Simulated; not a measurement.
# Optical spectrum of MoSe2 (model structure), level by level, part 2 of 2

Settings are changed, step by step, from a base run on MoSe2 (model structure). The structure is a model built here, which may or may not match a known phase.

DFT, PBE, plane-wave PAW, default files, scalar-relativistic, independent-particle optical response without local fields.

So far. Step 4 (Sum at the mesh points, 16×16×1): The static polarisability stays at 8.47 Å and the least direct gap goes from 1.45 to 1.53 eV, in 45 % of the base run's time. Step 5 (Open boundary along the normal): The static polarisability stays at 8.47 Å, the least direct gap stays at 1.45 eV, the onset stays at 1.45 eV and the strongest peak stays at 2.37 eV, at 1.8 times the base run's time.

### 7. Functional PBEsol

Another local or semilocal functional on the same cell shows how much of the result is the choice of functional.

This step: DFT, PBEsol, plane-wave PAW, default files, scalar-relativistic, independent-particle optical response without local fields.

input.yaml

```yaml
crystal:
  lattice:
    - [3.3198478681, 0.0, 0.0]
    - [1.659923934, 2.8750725904, 0.0]
    - [0.0, 0.0, 18.34]
  atoms:
    - { symbol: Mo, position: [0.6666666667, 0.6666666667, 0.5000006792] }
    - { symbol: Se, position: [0.0, 0.0, 0.4090009577] }
    - { symbol: Se, position: [0.0, 0.0, 0.5909990423] }
kpoints:
  mp_grid: { grid: [9, 9, 1] }
scf:
  occupations: { method: fixed }
hamiltonian:
  xc: pbesol
  pseudopotentials: { kind: paw }
output:
  optics:
    e_range: [0, 10]
    de: 0.05
    sigma: 0.05
    nscf_kmesh: { grid: [18, 18, 1] }
    bands: { spectra_wanted_up_to: 10 }
```

On the command line:

```bash
> dft run input.yaml --threads 4 --pin off --max-ram 8192MiB --backend cpu --events-out ev --progress --plain --runs-dir out
```

Numbers of over 12 decimals in the logs are rounded to 6 here.

The program printed:

```text
[...]
Crystal: 3 atoms, lattice volume = 175.052 Å³
Basis set: ecut = 420 eV, 3457 PW (Γ)
Bands: 28, of which v1, the nominal top of the filled ones, is band 23 counted from 1 (22 counted from 0)
[...]
k-points: 12 of 81 (time reversal used)
[...]
SCF 1 converged in 10 iterations: F = -15747.964172 eV  dr2 = 8.58e-13
[...]
SCF converged after 10 iterations
Free energy (F): -15747.964172 eV
[...]
Fermi energy:    0.606029 eV
[...]
(head of the table of spectra)
# eps_inf(xx yy zz) = 6.835544 6.835544 3.910292
# eps_inf_bands = all
# eps_inf_summed_bands(xx yy zz) = 6.782202 6.782202 3.863997
# eps_inf_completed(xx yy zz) = 6.835544 6.835544 3.910292
# k_sum = mesh_cells
# eps2_relative_error = 0.0017
# eps_inf_relative_error = 0.0039
# f_sum_n_eff(xx yy zz) = 20.357226 20.357226 20.801318 of n_electrons = 46.000000
# f_sum_n_eff_momentum_only(xx yy zz) = 18.658625 18.658625 18.951048
# n_bands = 45
# n_bands_set_by = photon_energy
# valid_up_to_ev = 13.210418
# evaluated_top_ev = 77.600000
# all_electron_strengths = true
# band_completion = completed
# lanczos_steps = 10
# wanted_up_to_ev = 10.000000
# change_inside_cells = 0.0013 (estimated)
```

It took 30 s on 4 threads of Arm Neoverse V2, shared host; peak memory 1.1 GiB.

Read-outs, printed or worked out from the files:

```
static polarisability along x                         : 8.517 Å
onset (0.5 % absorbance, or the direct gap if higher) : 1.451 eV
strongest absorbance peak                             : 3.010 eV
peak absorbance                                       : 26.87 %
least direct gap on the mesh                          : 1.451 eV
bands summed                                          : 45
spectra valid up to                                   : 13.21 eV
program's estimate of the k-sum error in Im epsilon   : 0.17 %
electrons in the f-sum                                : 20.36
```

The absorbance of the free sheet has structure finer than the step of the table below, so its rows give means over 0.5 eV, whole bins alone (the curve runs from 0 to 10 eV). Peaks (eV: height): base run 2.35: 25.2, 3.00: 24.2, 3.90: 23.0, 4.65: 18.2, 5.85: 19.0, 8.00: 9.06, 9.75: 18.2; functional PBEsol 2.35: 25.5, 3.00: 26.7, 3.90: 23.1, 4.65: 18.6, 5.90: 19.1, 7.95: 9.96, 9.70: 17.8.

The runs together. Table of absorbance of the free sheet by photon energy; means over each step:

| photon energy (eV) | base run (%) | functional PBEsol (%) |
| --- | --- | --- |
| 1.0 | 0 | 0 |
| 1.5 | 2.77 | 2.73 |
| 2.0 | 6.30 | 6.20 |
| 2.5 | 17.9 | 18.0 |
| 3.0 | 17.8 | 18.2 |
| 3.5 | 15.9 | 15.7 |
| 4.0 | 18.2 | 18.3 |
| 4.5 | 15.4 | 15.5 |
| 5.0 | 13.6 | 13.4 |
| 5.5 | 15.7 | 15.8 |
| 6.0 | 13.4 | 13.7 |
| 6.5 | 6.98 | 6.80 |
| 7.0 | 7.54 | 7.56 |
| 7.5 | 4.14 | 4.37 |
| 8.0 | 7.67 | 8.44 |
| 8.5 | 6.82 | 7.06 |
| 9.0 | 8.68 | 8.89 |
| 9.5 | 15.0 | 15.1 |

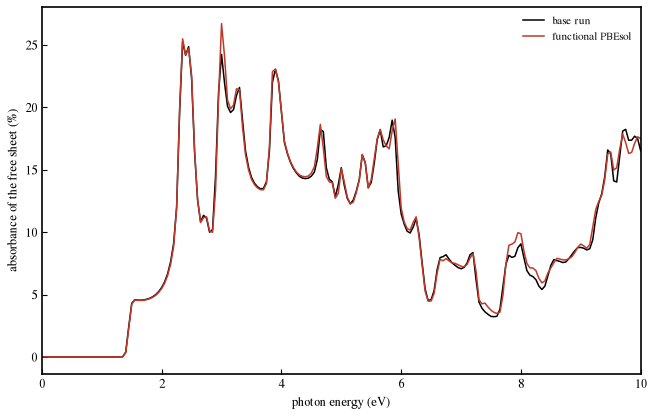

Absorbance of the free sheet, plotted against photon energy.

The static polarisability goes from 8.47 to 8.52 Å, the least direct gap stays at 1.45 eV, the onset stays at 1.45 eV and the strongest peak goes from 2.37 to 3.01 eV, at about the same cost.

### 8. Coarser mesh, 6×6×1

A change of the response mesh tests the sum over the zone.

This step: DFT, PBE, plane-wave PAW, default files, scalar-relativistic, independent-particle optical response without local fields.

Edit input.yaml of step 7 so:

```diff
@@ -14,3 +14,3 @@
 hamiltonian:
-  xc: pbesol
+  xc: pbe
   pseudopotentials: { kind: paw }
@@ -21,3 +21,3 @@
     sigma: 0.05
-    nscf_kmesh: { grid: [18, 18, 1] }
+    nscf_kmesh: { grid: [6, 6, 1] }
     bands: { spectra_wanted_up_to: 10 }
```

The program printed:

```text
[...]
Crystal: 3 atoms, lattice volume = 175.052 Å³
Basis set: ecut = 420 eV, 3457 PW (Γ)
Bands: 28, of which v1, the nominal top of the filled ones, is band 23 counted from 1 (22 counted from 0)
[...]
k-points: 12 of 81 (time reversal used)
[...]
SCF 1 converged in 10 iterations: F = -15896.226686 eV  dr2 = 1.17e-12
[...]
SCF converged after 10 iterations
Free energy (F): -15896.226686 eV
[...]
Fermi energy:    0.689273 eV
[...]
(head of the table of spectra)
# eps_inf(xx yy zz) = 6.804804 6.804804 3.909067
# eps_inf_bands = all
# eps_inf_summed_bands(xx yy zz) = 6.748748 6.748748 3.861706
# eps_inf_completed(xx yy zz) = 6.804804 6.804804 3.909067
# k_sum = mesh_cells
# eps2_relative_error = 0.0044
# eps_inf_relative_error = 0.0042
# f_sum_n_eff(xx yy zz) = 20.319014 20.319014 20.761394 of n_electrons = 46.000000
# f_sum_n_eff_momentum_only(xx yy zz) = 18.605871 18.605871 18.909228
# n_bands = 45
# n_bands_set_by = photon_energy
# valid_up_to_ev = 13.179309
# evaluated_top_ev = 77.700000
# all_electron_strengths = true
# band_completion = completed
# lanczos_steps = 17
# wanted_up_to_ev = 10.000000
# change_inside_cells = 0.0049 (estimated)
```

It took 10 s on 4 threads; peak memory 0.78 GiB; 38 s of CPU time.

This step gave:

| Quantity | Value |
| --- | --- |
| static polarisability along x | 8.472 Å |
| onset (0.5 % absorbance, or the direct gap if higher) | 1.449 eV |
| strongest absorbance peak | 2.367 eV |
| peak absorbance | 25.63 % |
| least direct gap on the mesh | 1.449 eV |
| spectra valid up to | 13.18 eV |
| program's estimate of the k-sum error in Im epsilon | 0.44 % |
| electrons in the f-sum | 20.32 |

The runs together. Table of absorbance of the free sheet by photon energy; read off at these points:

| photon energy (eV) | base run (%) | coarser mesh, 6×6×1 (%) |
| --- | --- | --- |
| 1.00 | 0 | 0 |
| 1.50 | 4.29 | 4.29 |
| 2.00 | 5.56 | 5.57 |
| 2.35 | 25.2 | 25.2 |
| 2.50 | 22.3 | 22.3 |
| 3.00 | 24.2 | 24.3 |
| 3.50 | 14.4 | 14.3 |
| 3.90 | 23.0 | 23.1 |
| 4.00 | 19.7 | 19.6 |
| 4.50 | 14.5 | 14.4 |
| 5.00 | 15.2 | 15.2 |
| 5.50 | 14.0 | 14.0 |
| 5.85 | 19.0 | 19.0 |
| 6.00 | 11.5 | 11.5 |
| 6.50 | 4.59 | 4.55 |
| 7.00 | 7.06 | 7.07 |
| 7.50 | 3.25 | - |
| 8.00 | 9.06 | - |
| 8.50 | 7.34 | - |
| 9.00 | 8.77 | - |
| 9.50 | 16.3 | - |
| 9.75 | 18.2 | - |
| 10.00 | 16.5 | - |

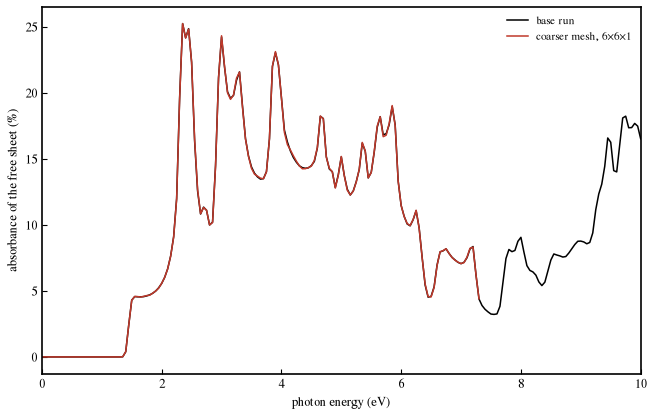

Absorbance of the free sheet, plotted against photon energy.

The static polarisability stays at 8.47 Å, the least direct gap stays at 1.45 eV, the onset stays at 1.45 eV and the strongest peak stays at 2.37 eV, in 32 % of the base run's time.

### 9. Cost and result

Missteps, static runs and runs along another axis are left out of this table.

Times are for 4 threads of Arm Neoverse V2, shared host. The runs compared:

| no. | run | least direct gap on the mesh (eV) | static polarisability along x (Å) | time | memory (GiB) |
| --- | --- | --- | --- | --- | --- |
| 1 | spectrum | 1.449 | 8.470 | 32 s | 1.1 |
| 2 | sum at the mesh points, 16×16×1 (k not converged) | 1.532 | 8.470 | 15 s | 0.64 |
| 3 | open boundary along the normal | 1.449 | 8.470 | 59 s | 1.3 |
| 4 | functional PBEsol | 1.451 | 8.517 | 30 s | 1.1 |
| 5 | coarser mesh, 6×6×1 | 1.449 | 8.472 | 10 s | 0.78 |

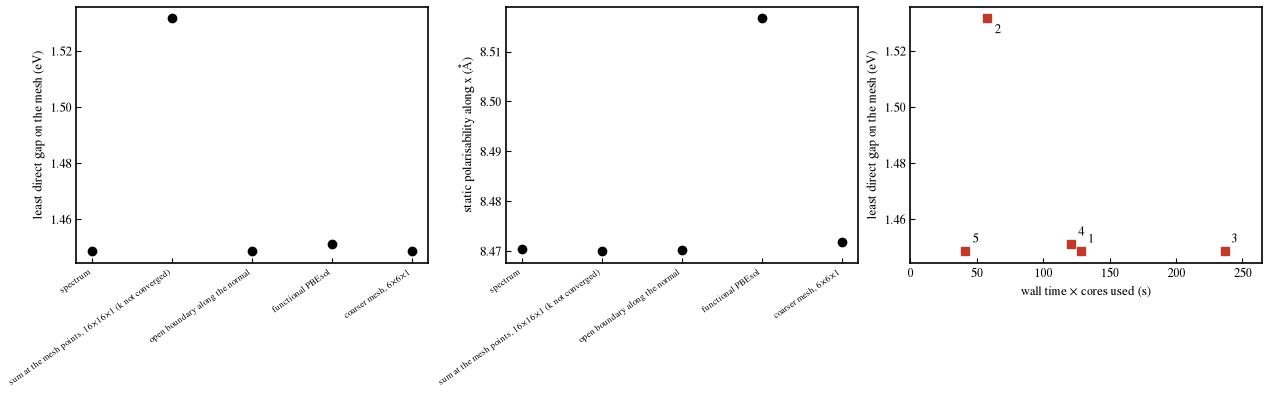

The series as plots; the last panel sets the first result against cost, with the runs numbered as in the table.

### 10. Results

```
static polarisability along x                         : 8.47 Å
onset (0.5 % absorbance, or the direct gap if higher) : 1.45 eV
strongest absorbance peak                             : 2.37 eV
peak absorbance                                       : 25.6 %
```

**Reading.** The static polarisability changes by under 1 % in “functional PBEsol”, “coarser mesh, 6×6×1”, “sum at the mesh points, 16×16×1” and “open boundary along the normal”. Lines 0.05 eV wide carry a tail of absorption under the direct gap, past the threshold already at 1.40 eV. Across the runs of step 9 the least direct gap on the mesh runs from 1.45 eV (spectrum) to 1.53 eV (sum at the mesh points, 16×16×1 (k not converged)), while the wall time spans a factor of 5.7. Excitons and phonon-assisted transitions are missing, and so are local fields; PBE gaps are as a rule too small, which pulls the onset down and the polarisability up. In the base run ε includes the program's bounded estimate of what the bands above those summed add. In the base run the cell is 18.3 Å high, and the in-plane polarisability is (ε − 1) times that height over 4π; a run in another cell uses its own height.

[Logs are printed without paths, hosts, clocks, repeated set-up lines and the standing remarks that a program may print on its own settings, such as how far it seeks lower states.]

[Hosts, paths, dates, database ids (printed as entryN), source tags and the programs' standing remarks are cut or masked in the printed files.]
